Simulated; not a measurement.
TlCl: dielectric-response calculation

System: TlCl (Pm-3m, 2 atoms in the cell).
Method: DFT, PBE, plane-wave PAW, default files, scalar-relativistic, no spin polarisation.

It belongs to a series of runs on one base structure; here: electronic dielectric tensor. Figures and captions count atoms from 1; the log counts them from 0 in places.

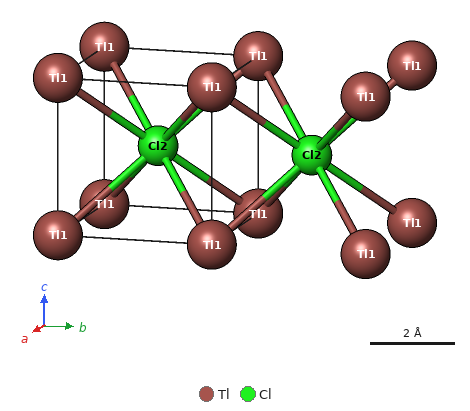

Figure 1. The input geometry (ball-and-stick view of the cell of the calculation, repeated 1 × 2 × 1, seen slightly off an axis; atoms are numbered from 1 in the order of the input). Near neighbours in the crystal (not all of them lie inside the picture): Tl has 8 Cl at 3.32 Å; Cl has 8 Tl at 3.32 Å.

**Input file**
```yaml
crystal:
  lattice:
    - [3.834, 0.0, 0.0]
    - [0.0, 3.834, 0.0]
    - [0.0, 0.0, 3.834]
  atoms:
    - { symbol: Tl, position: [0.0, 0.0, 0.0] }
    - { symbol: Cl, position: [0.5, 0.5, 0.5] }
kpoints:
  mp_grid: { grid: [7, 7, 7] }
scf:
  occupations: { method: fixed }
hamiltonian:
  xc: pbe
  pseudopotentials: { kind: paw }
output:
  forces: true
dielectric:
  field_mesh: kpoints
```

Machine: 1 thread of Arm Neoverse V1, 24 GiB of memory available, shared host.

Launched with:
```bash
dft run input.yaml --threads 1 --pin off --max-ram 3072MiB --backend cpu --events-out ev --progress --plain --runs-dir out
```

**Output**
```
Engine: dft, aarch64-unknown-linux-gnu
Pseudopotentials: kind: paw
Pseudopotential: Tl, paw, valence charge 13, recommended cutoff 420 eV (normal), Tl.paw
Pseudopotential: Cl, paw, valence charge 7, recommended cutoff 420 eV (normal), Cl.paw
Functional definition: PBE
  parameter kappa = 0.804
  parameter beta = 0.06672455060314922
  exchange = pbe_x(kappa = kappa, mu = beta*pi^2/3)
  correlation = pbe_c(beta = beta)
Crystal: 2 atoms, lattice volume = 56.358 Å³
Basis set: ecut = 420 eV, 1141 PW (Γ), exchange–correlation on 54×54×54 points (8 copies of the dense FFT grid, shifted against one another)
Bands: 14, of which v1, the nominal top of the filled ones, is band 10 counted from 1 (9 counted from 0)
Symmetry: 48 space group operations
k-points: 40 of 343 (irreducible under 8 space group operations, time reversal used)
Non-local potential: Tl, projectors of the file, l = 0: 2, l = 1: 2, l = 2: 2, l = 3: 1
Non-local potential: Cl, projectors of the file, l = 0: 2, l = 1: 2, l = 2: 2
PAW form: soft (Blöchl's): semilocal exchange-correlation on the pseudo side does not see the compensation charge
PAW one-centre angular grid: Tl, 590 points (default); XC on 64 Gauss nodes
PAW one-centre angular grid: Cl, 110 points (default); XC on 64 Gauss nodes
Initial density: superposition of atomic densities (neutral atoms: chi_scale 0, normalization atom), corrected by the library's trained network
Initial wavefunctions: pseudopotential atomic-orbital guess
Functional: x = pbe(κ = 0.804, μ = 0.2195149727645171), c = pbe(β = 0.06672455060314922)
SCF iter   1: F=—  HF=-12525.599638 eV  |F-HF|=—  |Δ(HF+E_count)|=         —  Δρ=4.05e-4  dr2=6.34e-5  ethr=1.77e-3  ⟨swp⟩=4.2  Hψ=2542  notcnv=0  defer=59
preconditioner: auto → none  [insulator: Δε(μ)=2.526 eV  Ē_g=13.443 eV  n_scr=6 (ndim 8)  ℏωp=22.1 eV  f_vac=0.000  ε∞_Penn≈3.7]
SCF iter   2: F=—  HF=-12525.598837 eV  |F-HF|=—  |Δ(HF+E_count)|=   8.01e-4  Δρ=7.60e-4  dr2=6.07e-4  ethr=3.17e-7  ⟨swp⟩=3.0  Hψ=1496  notcnv=0  defer=73
SCF iter   3: F=—  HF=-12525.598715 eV  |F-HF|=—  |Δ(HF+E_count)|=   1.21e-4  Δρ=4.32e-4  dr2=1.91e-4  ethr=3.17e-7  ⟨swp⟩=2.0  Hψ=960  notcnv=0  defer=54
SCF iter   4: F=—  HF=-12525.598679 eV  |F-HF|=—  |Δ(HF+E_count)|=   3.62e-5  Δρ=9.52e-5  dr2=8.13e-6  ethr=3.17e-7  ⟨swp⟩=2.0  Hψ=960  notcnv=0  defer=14
SCF iter   5: F=—  HF=-12525.598684 eV  |F-HF|=—  |Δ(HF+E_count)|=   4.56e-6  Δρ=9.99e-5  dr2=1.02e-5  ethr=4.06e-8  ⟨swp⟩=2.0  Hψ=961  notcnv=0  defer=1
SCF iter   6: F=—  HF=-12525.598681 eV  |F-HF|=—  |Δ(HF+E_count)|=   2.50e-6  Δρ=5.29e-5  dr2=2.86e-6  ethr=4.06e-8  ⟨swp⟩=1.1  Hψ=566  notcnv=0
SCF iter   7: F=—  HF=-12525.598683 eV  |F-HF|=—  |Δ(HF+E_count)|=   1.32e-6  Δρ=1.79e-5  dr2=3.19e-7  ethr=1.43e-8  ⟨swp⟩=2.0  Hψ=625  notcnv=0
SCF iter   8: F=—  HF=-12525.598682 eV  |F-HF|=—  |Δ(HF+E_count)|=   1.12e-7  Δρ=4.53e-6  dr2=2.03e-8  ethr=1.59e-9  ⟨swp⟩=2.0  Hψ=678  notcnv=0
SCF iter   9: F=—  HF=-12525.598682 eV  |F-HF|=—  |Δ(HF+E_count)|=   5.36e-9  Δρ=9.70e-7  dr2=9.82e-10  ethr=1.02e-10  ⟨swp⟩=2.0  Hψ=909  notcnv=0
SCF iter  10: F=-12525.598682 eV  HF=-12525.598682 eV  |F-HF|=0.00e0  |Δ(HF+E_count)|=  2.98e-10  Δρ=3.44e-8  dr2=1.16e-12  ethr=1.00e-12  ⟨swp⟩=3.2  Hψ=2280  notcnv=0
SCF 1 converged in 10 iterations: F = -12525.598682 eV  dr2 = 1.16e-12
  greatest PAW one-centre occupation: 0.967 electrons in one spin orbital (limit 2), on the Tl atom at site 0 (counted from 0), in its partial waves of l = 2
```

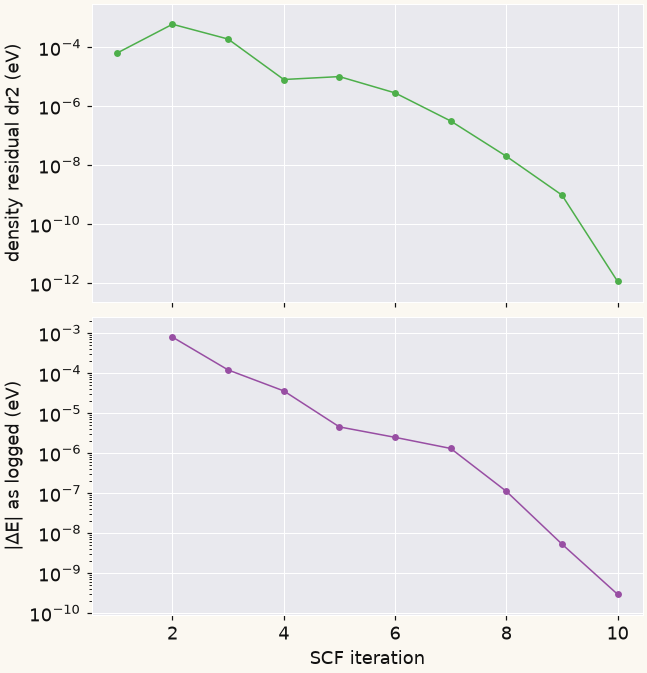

Figure 2. Convergence of the self-consistent field: density residual dr2 and size of the energy change against the SCF iteration. The residual comes down, with one marked jump up, by a factor of about 10, at step 2.

```
NSCF: frozen V_eff on 5 k-points
DFPT response loops at Γ: preconditioner auto → none (the input reference at scf.mixing.eps_inf says where Resta's filter doesn't serve); β = 0.50; Broyden in place of MSR1
WARN: field response: the 7×7×7 k-mesh looks too coarse for the field response at k = (0.0000, 0.0000, 0.4286), direct gap 2.537 eV: take ε∞, Z* and everything formed from them as unconverged in the mesh. The response there varies over an interband length of 2.11 Å as this mesh's differences read it, which a coarse mesh reads short; the mesh's real-space period, 26.8 Å, is under 14 times that, 29.6 Å: field_mesh: auto, beside no phonons.dynamical_quadrupoles, solves it inside a basis that this mesh spans and, under method: fd, where it gets none, on a denser mesh; else type a denser kpoints.mp_grid, and compare
SCF converged after 10 iterations
Free energy (F): -12525.598682 eV
Harris-Foulkes:  -12525.598682 eV  (|F-HF|=0.00e0)
Internal energy: -12525.598682 eV  (E = F + TS)
E sigma→0 (E₀):  -12525.598682 eV
Fermi energy:    5.043322 eV
--- Per-component energies (eV) ---
  E_band       = -38.684825
  E_kinetic    = 492.399429
  E_local      = -1191.401134  (includes V_loc(G=0)·N_el)
  E_nonlocal   = 346.413437
  E_hartree    = 422.031823
  E_xc         = -338.475060
  E_vxc        = -264.498259  (∫ρ·V_xc dr)
  E_paw        = -10820.953449  (= ΣΔE_a)
  E_vpaw       = -265.662060  (= ΣTr[D̂ρ^β])
  E_aug_tail   = 0.000124  (compensation charges beyond the density's cutoff)
  E_ewald      = -1435.613851
  E_smearing   = -0.000000  (= −TS)
  E_closure    = -0.000000  (closes the sum)
  Σ components = -12525.598682   (vs F -12525.598682, Δ=0.00e0)
--- Forces (eV/Å), atoms counted from 1 ---
  atom   1  Tl    -0.00000000     0.00000000    -0.00000000
  atom   2  Cl     0.00000000     0.00000000     0.00000000
  max |Σ_I F_I| component: 5.95e-30 eV/Å
--- Band table (eV; the first three rows and the last of 40) ---
  k-point 0: bands = ["-8.5717", "-4.7312", "-4.7312", "-4.4863", "-4.4863", "-4.4863", "0.6617", "3.6822", "3.6822", "3.6822", "13.0059", "13.0059", "13.0343", "13.0343"]
  k-point 1: bands = ["-8.5268", "-4.7285", "-4.6979", "-4.5018", "-4.5018", "-4.4849", "0.4787", "3.7586", "3.7586", "3.8506", "11.2013", "12.7923", "12.7923", "13.1281"]
  k-point 2: bands = ["-8.4220", "-4.7224", "-4.6257", "-4.5361", "-4.5361", "-4.4818", "0.0950", "3.9379", "3.9379", "4.3456", "9.1606", "12.2530", "12.2530", "13.4663"]
  k-point 39: bands = ["-8.0497", "-4.6574", "-4.6574", "-4.6324", "-4.4322", "-4.4322", "2.5756", "3.1706", "3.1706", "3.2886", "7.9903", "7.9903", "8.5203", "17.3087"]
--- Dielectric response (ions clamped): 1 representative field direction + reference, on 40 of 343 k-points (Σ response iterations 8) ---
  k mesh reduced under 8 symmetry operations, with k and −k counted as one. Each operation leaves every solved perturbation unchanged. A smaller set is not considered because the run solves the response to a homogeneous field
  ε∞ (high-frequency dielectric tensor):
        5.319522     0.000000     0.000000
        0.000000     5.319522     0.000000
        0.000000     0.000000     5.319522
  Born effective charges Z* (e; rows j = field, columns β = displacement):
    site 0:
         2.03367    0.00000   -0.00000
         0.00000    2.03367    0.00000
        -0.00000    0.00000    2.03367
    site 1:
        -2.03367    0.00000    0.00000
         0.00000   -2.03367    0.00000
         0.00000    0.00000   -2.03367
  Z* charge neutrality: 2.086e-5 e pre-enforcement
  k-mesh period / interband length: 26.8 Å / 2.11 Å = 12.69 at k = (0.0000, 0.0000, 0.4286), direct gap 2.537 eV — UNDER 14: by this measure the k-mesh is too coarse for the response
```

**Summary**

- outcome: converged
- space group (tolerance 0.01 Å): Pm-3m (221)
- electrons treated: 20
- free energy: −12525.5987 eV
- Fermi energy: 5.043 eV
- gap on the k-point mesh: 2.54 eV
- largest force (length of the vector): under 0.001 eV/Å
- ε∞ (xx, yy, zz): 5.32, 5.32, 5.32
- Born charges (mean of the diagonal): Tl1 (2.03 e); Cl2 (−2.03 e)
- wall time: 9.7 s
- peak memory: 0.36 GiB

**Notes**

Warnings of the run: the k-point mesh is coarse for the field response. Spin–orbit coupling is left out, which matters for Tl.
